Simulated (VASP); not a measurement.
# CO2: cell size against the level of theory, part 2 of 3

How much does the cell of CO2 depend on the functional? LASPH is on for some levels and off for others; the table marks which. The start is a computed cell from the Materials Project.

VASP 6.6.1, plane waves and PAW; the level of theory is named at each step.

So far. Step 2 (Relaxation with LDA): It ends with a largest force of 0.003 eV/Å and a pressure of 0.10 GPa. The conventional cell has a = 3.877 and c = 5.909 Å.

**3. Relaxation with PBEsol**

This step: PBEsol; plane waves and PAW (C, O) (VASP 6.6.1).

PBEsol restores the gradient expansion of exchange and is tuned for the cells of solids.

INCAR reads:

```
SYSTEM = CO2
PREC = Accurate
ENCUT = 560
EDIFF = 1E-06
NELM = 100
ISMEAR = -1
SIGMA = 0.05
LREAL = .FALSE.
ALGO = Normal
GGA = PS
NBANDS = 22
LORBIT = 11
LWAVE = .FALSE.
LCHARG = .FALSE.
KPAR = 4
IBRION = 2
NSW = 60
ISIF = 3
EDIFFG = -0.01
```

POSCAR reads:

```
CO2
1.0
   -1.9747270000      1.9747270000      3.0140580000
    1.9747270000     -1.9747270000      3.0140580000
    1.9747270000      1.9747270000     -3.0140580000
C O
2 4
Direct
    0.7500000000      0.2500000000      0.5000000000
    0.0000000000      0.0000000000      0.0000000000
    0.7097980000      0.1250000000      0.0847980000
    0.0402020000      0.6250000000      0.9152020000
    0.3750000000      0.2902020000      0.4152020000
    0.8750000000      0.9597980000      0.5847980000
```

KPOINTS reads:

```
Automatic mesh
0
Gamma
8 8 8
0 0 0
```

PAW data sets: C and O (PBE family, release 64).

Started as:

```sh
$ mpirun -np 4 vasp_std
```

The log of the run:

```text
[banner, memory and clock lines left out]
running    4 mpi-ranks, on    1 nodes
 distrk:  each k-point on    1 cores,    4 groups
 distr:  one band on    1 cores,    1 groups

 POSCAR found type information on POSCAR C O
 POSCAR found :  2 types and       6 ions
 [... a notice as in an earlier step ...]

 LDA part: xc-table for (Slater+PW92), standard interpolation
 POSCAR, INCAR and KPOINTS ok, starting setup
 FFT: planning ... GRIDC
 FFT: planning ... GRID_SOFT
 FFT: planning ... GRID
 WAVECAR not read
 entering main loop
       N       E                     dE             d eps       ncg     rms          rms(c)
DAV:   1     0.174225331935E+03    0.17423E+03   -0.19650E+04  2596   0.153E+03
DAV:   2    -0.406905636308E+02   -0.21492E+03   -0.20746E+03  3454   0.330E+02
DAV:   3    -0.488419497058E+02   -0.81514E+01   -0.81142E+01  3304   0.659E+01
DAV:   4    -0.489234456428E+02   -0.81496E-01   -0.81381E-01  3202   0.732E+00
DAV:   5    -0.489247086381E+02   -0.12630E-02   -0.12625E-02  3262   0.875E-01    0.124E+01
DAV:   6    -0.461594440702E+02    0.27653E+01   -0.79631E+00  3220   0.218E+01    0.515E+00
DAV:   7    -0.461036588270E+02    0.55785E-01   -0.63265E-01  3124   0.606E+00    0.280E+00
DAV:   8    -0.460760277587E+02    0.27631E-01   -0.75569E-02  3142   0.259E+00    0.470E-01
DAV:   9    -0.460737247680E+02    0.23030E-02   -0.18378E-02  3232   0.108E+00    0.185E-01
DAV:  10    -0.460736835684E+02    0.41200E-04   -0.17288E-03  3154   0.352E-01    0.615E-02
DAV:  11    -0.460736541579E+02    0.29411E-04   -0.22094E-04  3226   0.113E-01    0.193E-02
DAV:  12    -0.460736594473E+02   -0.52895E-05   -0.16565E-05  3082   0.327E-02    0.457E-03
DAV:  13    -0.460736596156E+02   -0.16821E-06   -0.25187E-06  2628   0.119E-02
   1 F= -.46073660E+02 E0= -.46073660E+02  d E =-.460737E+02
 curvature:   0.00 expect dE= 0.000E+00 dE for cont linesearch  0.000E+00
 trial: gam= 0.00000 g(F)=  0.321E-02 g(S)=  0.575E-01 ort = 0.000E+00 (trialstep = 0.100E+01)
 search vector abs. value=  0.607E-01
 bond charge predicted
       N       E                     dE             d eps       ncg     rms          rms(c)
DAV:   1    -0.462284078617E+02   -0.15475E+00   -0.55580E+00  3112   0.202E+01    0.296E+00
DAV:   2    -0.460844860298E+02    0.14392E+00   -0.37678E-01  2926   0.488E+00    0.964E-01
DAV:   3    -0.460699344788E+02    0.14552E-01   -0.55586E-02  3238   0.160E+00    0.261E-01
DAV:   4    -0.460681789844E+02    0.17555E-02   -0.35021E-03  3234   0.510E-01    0.973E-02
DAV:   5    -0.460680486603E+02    0.13032E-03   -0.55722E-04  3118   0.194E-01    0.296E-02
DAV:   6    -0.460680487510E+02   -0.90706E-07   -0.70389E-05  3196   0.700E-02    0.889E-03
DAV:   7    -0.460680519437E+02   -0.31928E-05   -0.18121E-06  2258   0.125E-02    0.323E-03
DAV:   8    -0.460680524321E+02   -0.48837E-06   -0.28446E-07  1718   0.416E-03
   2 F= -.46068052E+02 E0= -.46068052E+02  d E =0.560718E-02
[...]
3 F= -.46087951E+02 E0= -.46087951E+02  d E =-.142918E-01
[...]
4 F= -.46092650E+02 E0= -.46092650E+02  d E =-.469910E-02
 trial-energy change:   -0.004699  1 .order   -0.004697   -0.006678   -0.002716
 step:   1.5045(harm=  1.5045)  dis= 0.01104  next Energy=   -46.093579 (dE=-0.563E-02)
 bond charge predicted
       N       E                     dE             d eps       ncg     rms          rms(c)
DAV:   1    -0.460970543493E+02   -0.44041E-02   -0.56358E-01  2596   0.591E+00    0.495E-01
DAV:   2    -0.460940738132E+02    0.29805E-02   -0.17136E-02  3292   0.101E+00    0.170E-01
DAV:   3    -0.460936294941E+02    0.44432E-03   -0.98716E-04  3238   0.238E-01    0.697E-02
DAV:   4    -0.460935585593E+02    0.70935E-04   -0.20446E-04  3238   0.117E-01    0.151E-02
DAV:   5    -0.460935594382E+02   -0.87887E-06   -0.16299E-05  3136   0.328E-02    0.658E-03
DAV:   6    -0.460935601279E+02   -0.68974E-06   -0.11016E-06  2042   0.881E-03
   5 F= -.46093560E+02 E0= -.46093560E+02  d E =-.560876E-02
 curvature:  -0.84 expect dE=-0.215E-04 dE for cont linesearch -0.997E-06
 trial: gam= 0.02061 g(F)=  0.495E-06 g(S)=  0.250E-04 ort =-0.996E-04 (trialstep = 0.101E+01)
 search vector abs. value=  0.250E-04
 reached required accuracy - stopping structural energy minimisation
```

The job ended after 20 s (4 MPI ranks of Intel Xeon 6975P-C (Granite Rapids), shared host; peak memory 0.8 GiB).

OUTCAR, selected parts (step 3):

```text
 Found     59 irreducible k-points:

   NELECT =      32.0000    total number of electrons

 E-fermi :   3.4063

 k-point     1 :       0.0000    0.0000    0.0000
  band No.  band energies     occupation
    ...
     12       1.0866      2.00000
     13       1.0866      2.00000
     14       1.4588      2.00000
     15       1.4588      2.00000
     16       1.9213      2.00000
     17       9.9061      0.00000
     18      11.7008      0.00000
     19      11.7305      0.00000
     20      11.7305      0.00000
     21      14.6215      0.00000
    ...

 k-point     2 :       0.1250   -0.0000    0.0000
  band No.  band energies     occupation
    ...
     12       0.8999      2.00000
     13       1.1154      2.00000
     14       1.2845      2.00000
     15       1.4796      2.00000
     16       1.8024      2.00000
     17      10.0924      0.00000
     18      11.7041      0.00000
     19      11.7288      0.00000
     20      12.0490      0.00000
     21      14.4247      0.00000
    ...

  Total       -0.0332517     -0.0332517      0.0299803      0.0000000      0.0000000      0.0000000
  in kB       -1.1635873     -1.1635873      1.0491123      0.0000000      0.0000000      0.0000000
  external PRESSURE =      -0.4260208 kB  Pullay stress =       0.0000000 kB

  energy-cutoff  :      560.00
  volume of cell :       45.79
      direct lattice vectors                 reciprocal lattice vectors
    -1.963798731  1.963798731  2.968049623     0.000000000  0.254608577  0.168460795
     1.963798731 -1.963798731  2.968049623     0.254608577  0.000000000  0.168460795
     1.963798731  1.963798731 -2.968049623     0.254608577  0.254608577  0.000000000

 POSITION                                       TOTAL-FORCE (eV/Angst)
 -----------------------------------------------------------------------------------
      0.00000      1.96380      1.48402         0.000000     -0.000000     -0.000000
     -0.00000      0.00000      0.00000         0.000000     -0.000000     -0.000000
     -0.98190      1.30675      2.22604         0.000000     -0.001601      0.000000
      2.94570      0.65705     -0.74201         0.000000      0.001601      0.000000
      0.65705      0.98190      0.74201         0.001601     -0.000000      0.000000
      1.30675      0.98190      3.71006        -0.001601     -0.000000      0.000000
 -----------------------------------------------------------------------------------
    total drift:                               -0.000001     -0.000001     -0.000002

  FREE ENERGIE OF THE ION-ELECTRON SYSTEM (eV)
  ---------------------------------------------------
  free  energy   TOTEN  =       -46.0935601279 eV

  energy  without entropy=      -46.0935601278  energy(sigma->0) =      -46.09356013

 total charge
# of ion       s       p       d       tot
------------------------------------------
    1        0.788   1.573   0.000   2.360
    2        0.788   1.573   0.000   2.360
    3        1.560   3.618   0.000   5.178
    4        1.560   3.618   0.000   5.178
    5        1.560   3.618   0.000   5.178
    6        1.560   3.618   0.000   5.178
--------------------------------------------------
tot          7.815  17.616   0.000  25.431

[... 9 parts as in an earlier step ...]

[... 5 further parts left out ...]
```

CONTCAR:

```
CO2
   1.00000000000000
    -1.9637987309895237    1.9637987309895237    2.9680496232750455
     1.9637987309895237   -1.9637987309895237    2.9680496232750455
     1.9637987309895237    1.9637987309895237   -2.9680496232750455
  C               O
     2     4
Direct
     0.7500000000000000    0.2500000000000000    0.5000000000000000
     0.0000000000000000    0.0000000000000000    0.0000000000000000
     0.7077094520844587    0.1250000000000000    0.0827094520844588
     0.0422905479155412    0.6250000000000000    0.9172905479155413
     0.3750000000000000    0.2922905479155412    0.4172905479155412
     0.8750000000000000    0.9577094520844587    0.5827094520844587
```

The PAW data sets were made with PBE, which is usual practice but a small mismatch for other functionals.

Step by step:

| step | energy less that of the first step (eV) | largest force (eV/Å) | pressure (GPa) | volume (Å³) |
| --- | --- | --- | --- | --- |
| 1 | 0.0000 | 0.1290 | -5.20 | 47.01 |
| 2 | 0.0056 | 0.5350 | 6.05 | 45.30 |
| 3 | -0.0143 | 0.1674 | -0.26 | 46.22 |
| 4 | -0.0190 | 0.0700 | -0.15 | 45.96 |
| 5 | -0.0199 | 0.0016 | -0.04 | 45.79 |

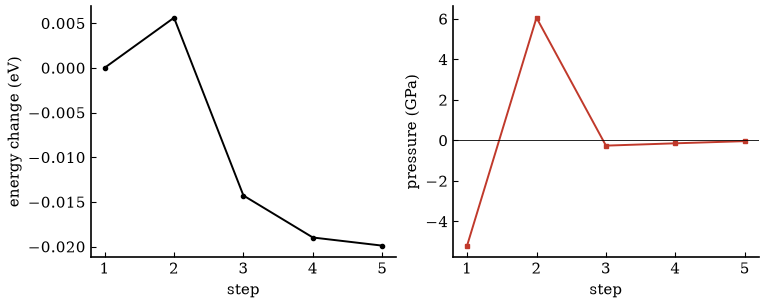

Energy and pressure along the relaxation.

| conventional cell, symmetrised | before | after | change |
| --- | --- | --- | --- |
| a (Å) | 3.949 | 3.928 | -0.6 % |
| b (Å) | 3.949 | 3.928 | -0.6 % |
| c (Å) | 6.028 | 5.936 | -1.5 % |
| volume (Å³/atom) | 7.84 | 7.63 | -2.6 % |

The relaxed structure:

```cif
data_structure
_symmetry_space_group_name_H-M 'P 1'
_symmetry_Int_Tables_number 1
_cell_length_a 4.0648
_cell_length_b 4.0648
_cell_length_c 4.0648
_cell_angle_alpha 122.220
_cell_angle_beta 122.220
_cell_angle_gamma 86.195
_cell_volume 45.79
loop_
_atom_site_label
_atom_site_type_symbol
_atom_site_fract_x
_atom_site_fract_y
_atom_site_fract_z
_atom_site_occupancy
C1 C 0.75000 0.25000 0.50000 1
C2 C 0.00000 0.00000 0.00000 1
O3 O 0.70771 0.12500 0.08271 1
O4 O 0.04229 0.62500 0.91729 1
O5 O 0.37500 0.29229 0.41729 1
O6 O 0.87500 0.95771 0.58271 1
```

This step gave:

| Quantity | Value |
| --- | --- |
| free energy (TOTEN) | -46.09 eV |
| Fermi energy | 3.406 eV |
| pressure | -0.04260 GPa |
| SCF cycles over all ionic steps | 41 |
| gap on the k-mesh | 7.539 eV |
| least direct gap on the k-mesh | 7.985 eV |

It ends at 7.631 Å³/atom, -2.6 % from the start, with -0.04 GPa left. The conventional cell has a = 3.928 and c = 5.936 Å.

**4. Relaxation with r2SCAN**

This step: r2SCAN; plane waves and PAW (C, O) (VASP 6.6.1).

r2SCAN adds the kinetic-energy density, costs more than a GGA and is run with LASPH.

Edit INCAR of step 3 so:

```diff
@@ -9,3 +9,4 @@
 ALGO = Normal
-GGA = PS
+METAGGA = R2SCAN
+LASPH = .TRUE.
 NBANDS = 22
```

POSCAR is that of step 3.

KPOINTS is that of step 3.

Started as:

```sh
$ mpirun -np 4 vasp_std
```

The log of the run:

```text
[banner, memory and clock lines left out]
running    4 mpi-ranks, on    1 nodes
[...]
[... a notice as in an earlier step ...]

 LDA part: xc-table for (None), standard interpolation
 POSCAR, INCAR and KPOINTS ok, starting setup
[...]
entering main loop
       N       E                     dE             d eps       ncg     rms          rms(c)
DAV:   1     0.164937555722E+03    0.16494E+03   -0.19986E+04  2596   0.156E+03
DAV:   2    -0.553436816321E+02   -0.22028E+03   -0.21255E+03  3448   0.338E+02
DAV:   3    -0.636249962474E+02   -0.82813E+01   -0.82450E+01  3304   0.670E+01
DAV:   4    -0.637018075404E+02   -0.76811E-01   -0.76721E-01  3186   0.717E+00
[...]
DAV:  11    -0.493607440997E+02    0.63050E-04   -0.29156E-04  3190   0.154E-01    0.289E-02
DAV:  12    -0.493607425635E+02    0.15361E-05   -0.54340E-05  3160   0.580E-02    0.757E-03
DAV:  13    -0.493607431724E+02   -0.60890E-06   -0.25270E-06  2742   0.142E-02
   1 F= -.49360743E+02 E0= -.49360743E+02  d E =-.493607E+02
[... from here on, the cycles between the ionic steps are left out ...]
   2 F= -.49350288E+02 E0= -.49350288E+02  d E =0.104550E-01
   3 F= -.49379627E+02 E0= -.49379627E+02  d E =-.188840E-01
   4 F= -.49385305E+02 E0= -.49385305E+02  d E =-.567765E-02
   5 F= -.49386185E+02 E0= -.49386185E+02  d E =-.655794E-02
[...]
reached required accuracy - stopping structural energy minimisation
```

Run time: 73 s. Hardware: 4 MPI ranks; peak memory 0.85 GiB.

OUTCAR, selected parts (step 4):

```text
  Total       -0.0590127     -0.0590127      0.0530085      0.0000000      0.0000000      0.0000000
  in kB       -2.0714986     -2.0714986      1.8607337      0.0000000      0.0000000      0.0000000
  external PRESSURE =      -0.7607545 kB  Pullay stress =       0.0000000 kB

 POSITION                                       TOTAL-FORCE (eV/Angst)
 -----------------------------------------------------------------------------------
      0.00000      1.96119      1.48335        -0.000000      0.000000      0.000000
      0.00000      0.00000      0.00000         0.000000     -0.000000     -0.000000
     -0.98059      1.30442      2.22502         0.000000     -0.005179     -0.000000
      2.94178      0.65677     -0.74167        -0.000000      0.005179     -0.000000
      0.65677      0.98059      0.74167         0.005179     -0.000000     -0.000000
      1.30442      0.98059      3.70837        -0.005179      0.000000     -0.000000
 -----------------------------------------------------------------------------------
    total drift:                               -0.000001     -0.000001     -0.000002

  FREE ENERGIE OF THE ION-ELECTRON SYSTEM (eV)
  ---------------------------------------------------
  free  energy   TOTEN  =       -49.3861850870 eV

  energy  without entropy=      -49.3861850870  energy(sigma->0) =      -49.38618509

[... 2 parts as in an earlier step ...]

[... 2 further parts left out ...]
[key lines of the parts left out:]
E-fermi :   3.0764
```

Relaxation path:

| step | energy less that of the first step (eV) | largest force (eV/Å) | pressure (GPa) | volume (Å³) |
| --- | --- | --- | --- | --- |
| 1 | 0.0000 | 0.1504 | -6.09 | 47.01 |
| 2 | 0.0105 | 0.6438 | 7.48 | 45.02 |
| 3 | -0.0189 | 0.1925 | -0.36 | 46.11 |
| 4 | -0.0246 | 0.0751 | -0.18 | 45.81 |
| 5 | -0.0254 | 0.0052 | -0.08 | 45.64 |

| conventional cell, symmetrised | before | after | change |
| --- | --- | --- | --- |
| a (Å) | 3.949 | 3.922 | -0.7 % |
| b (Å) | 3.949 | 3.922 | -0.7 % |
| c (Å) | 6.028 | 5.933 | -1.6 % |
| volume (Å³/atom) | 7.84 | 7.61 | -2.9 % |

Final coordinates:

```xyz
6
Lattice="-1.9612 1.9612 2.9667 1.9612 -1.9612 2.9667 1.9612 1.9612 -2.9667" Properties=species:S:1:pos:R:3 pbc="T T T"
C     0.0000    1.9612    1.4833
C     0.0000    0.0000    0.0000
O    -0.9806    1.3044    2.2250
O     2.9418    0.6568   -0.7417
O     0.6568    0.9806    0.7417
O     1.3044    0.9806    3.7084
```

It ends at 7.607 Å³/atom, -2.9 % from the start, with -0.08 GPa left. The conventional cell has a = 3.922 and c = 5.933 Å.

**5. Relaxation with r2SCAN + rVV10**

This step: r2SCAN with rVV10; plane waves and PAW (C, O) (VASP 6.6.1).

LUSE_VDW switches on a nonlocal correlation term for dispersion.

Edit INCAR of step 4 so:

```diff
@@ -10,2 +10,6 @@
 METAGGA = R2SCAN
+LUSE_VDW = .TRUE.
+IVDW_NL = 2
+BPARAM = 11.95
+CPARAM = 0.0093
 LASPH = .TRUE.
```

POSCAR is that of step 4.

KPOINTS is that of step 4.

Started as:

```sh
$ mpirun -np 4 vasp_std
```

The log of the run:

```text
[banner, memory and clock lines left out]
running    4 mpi-ranks, on    1 nodes
[...]
|                                                                             |
|               ----> ADVICE to this user running VASP <----                  |
|                                                                             |
|     You have switched on vdW-DFT.                                           |
|     This routine was written and supplied by Jiri Klimes. We recommend      |
|     that you carefully read and cite the following publications:            |
|       J. Klimes, D.R. Bowler, A. Michelides                                 |
|          J. Phys.: Cond Matt. 22 022201 (2010)                              |
|       J. Klimes, D.R. Bowler, A. Michelides                                 |
|          Phys. Rev. B. 83, 195131 (2011)                                    |
|     and references therein.                                                 |
|                                                                             |

[...]
DAV:  13    -0.485607874545E+02   -0.51639E-06   -0.23332E-06  2678   0.137E-02
Total rVV10 correction in eV:      0.7986273    32.1033670
Total rVV10 correction in eV:      0.7986273    32.1033670
Total rVV10 correction in eV:      0.7986273    32.1033670
Total rVV10 correction in eV:      0.7986273    32.1033670
Total rVV10 correction in eV:      0.7986239    32.1033670
Total rVV10 correction in eV:      0.7986239    32.1033670
Total rVV10 correction in eV:      0.7986239    32.1033670
Total rVV10 correction in eV:      0.7986239    32.1033670
   1 F= -.48560787E+02 E0= -.48560787E+02  d E =-.485608E+02
[... from here on, the cycles between the ionic steps are left out ...]
   2 F= -.48554704E+02 E0= -.48554704E+02  d E =0.608319E-02
   3 F= -.48588620E+02 E0= -.48588620E+02  d E =-.278330E-01
   4 F= -.48600671E+02 E0= -.48600671E+02  d E =-.120505E-01
   5 F= -.48602186E+02 E0= -.48602186E+02  d E =-.135652E-01
   6 F= -.48602187E+02 E0= -.48602187E+02  d E =-.135663E-01
   7 F= -.48602629E+02 E0= -.48602629E+02  d E =-.441916E-03
   8 F= -.48603204E+02 E0= -.48603204E+02  d E =-.101707E-02
   9 F= -.48602961E+02 E0= -.48602961E+02  d E =0.243236E-03
  10 F= -.48603235E+02 E0= -.48603235E+02  d E =-.314024E-04
[...]
reached required accuracy - stopping structural energy minimisation
```

It took 5.1 min on 4 MPI ranks; peak memory 1.4 GiB; 20 min of CPU time.

From OUTCAR (step 5):

```text
  Total       -0.0047566     -0.0047566      0.0083283      0.0000000     -0.0000000      0.0000000
  in kB       -0.1691799     -0.1691799      0.2962166      0.0000000     -0.0000000      0.0000000
  external PRESSURE =      -0.0140477 kB  Pullay stress =       0.0000000 kB

 POSITION                                       TOTAL-FORCE (eV/Angst)
 -----------------------------------------------------------------------------------
     -0.00000      1.94736      1.48482         0.000000     -0.000000      0.000000
      0.00000     -0.00000      0.00000         0.000000     -0.000000     -0.000000
     -0.97368      1.28308      2.22723         0.000000      0.001238      0.000000
      2.92104      0.66428     -0.74241         0.000000     -0.001238      0.000000
      0.66428      0.97368      0.74241        -0.001238     -0.000000      0.000000
      1.28308      0.97368      3.71205         0.001238     -0.000000      0.000000
 -----------------------------------------------------------------------------------
    total drift:                               -0.000002     -0.000002     -0.000003

  FREE ENERGIE OF THE ION-ELECTRON SYSTEM (eV)
  ---------------------------------------------------
  free  energy   TOTEN  =       -48.6032351685 eV

  energy  without entropy=      -48.6032351685  energy(sigma->0) =      -48.60323517

[... 2 parts as in an earlier step ...]

[... 2 further parts left out ...]
[key lines of the parts left out:]
E-fermi :   3.1695
```

Relaxation path:

| step | energy less that of the first step (eV) | largest force (eV/Å) | pressure (GPa) | volume (Å³) |
| --- | --- | --- | --- | --- |
| 1 | 0.0000 | 0.0937 | -7.29 | 47.01 |
| 2 | 0.0061 | 0.7704 | 8.31 | 44.63 |
| 3 | -0.0278 | 0.3033 | -0.29 | 45.86 |
| 4 | -0.0399 | 0.1123 | -0.18 | 45.41 |
| 5 | -0.0414 | 0.0103 | -0.11 | 45.18 |
| 6 | -0.0414 | 0.0164 | -0.11 | 45.20 |
| 7 | -0.0418 | 0.0161 | -0.02 | 45.15 |
| 8 | -0.0424 | 0.0155 | 0.24 | 45.02 |
| 9 | -0.0422 | 0.0515 | -0.70 | 45.12 |
| 10 | -0.0424 | 0.0012 | 0.00 | 45.05 |

| conventional cell, symmetrised | before | after | change |
| --- | --- | --- | --- |
| a (Å) | 3.949 | 3.895 | -1.4 % |
| b (Å) | 3.949 | 3.895 | -1.4 % |
| c (Å) | 6.028 | 5.939 | -1.5 % |
| volume (Å³/atom) | 7.84 | 7.51 | -4.2 % |

The atoms that moved most (Å, as changes of fractional coordinates times the final cell):

| atom | dx | dy | dz | length |
| --- | --- | --- | --- | --- |
| O6 | -0.021 | 0.000 | 0.000 | 0.021 |
| O4 | 0.000 | 0.021 | 0.000 | 0.021 |
| O3 | 0.000 | -0.021 | 0.000 | 0.021 |
| O5 | 0.021 | 0.000 | 0.000 | 0.021 |

Final coordinates:

```
C O
1.0
    -1.94736    1.94736    2.96964
     1.94736   -1.94736    2.96964
     1.94736    1.94736   -2.96964
C O
2 4
Direct
  0.75000 0.25000 0.50000
  0.00000 0.00000 0.00000
  0.70444 0.12500 0.07944
  0.04556 0.62500 0.92056
  0.37500 0.29556 0.42056
  0.87500 0.95444 0.57944
```

It ends at 7.508 Å³/atom, -4.2 % from the start, with 0.00 GPa left. The conventional cell has a = 3.895 and c = 5.939 Å. Against plain r2SCAN, the dispersion term moves a by -0.7 % and c by +0.1 %.

(Part 2 of 3 ends here.)

[Lines on the potential files, build, host, timing and source positions are cut from VASP's logs without a mark.]

[Logs are printed without paths, hosts, clocks, repeated set-up lines and the standing remarks that a program may print on its own settings, such as how far it seeks lower states.]

[Hosts, paths, dates, database ids (printed as entryN), source tags and the programs' standing remarks are cut or masked in the printed files.]

[A measured line is paired with the nearest computed mode of its activity, which favours agreement.]

[In band tables of VASP the shares of atoms and orbitals are scaled to a sum of 1 inside the atoms' spheres.]
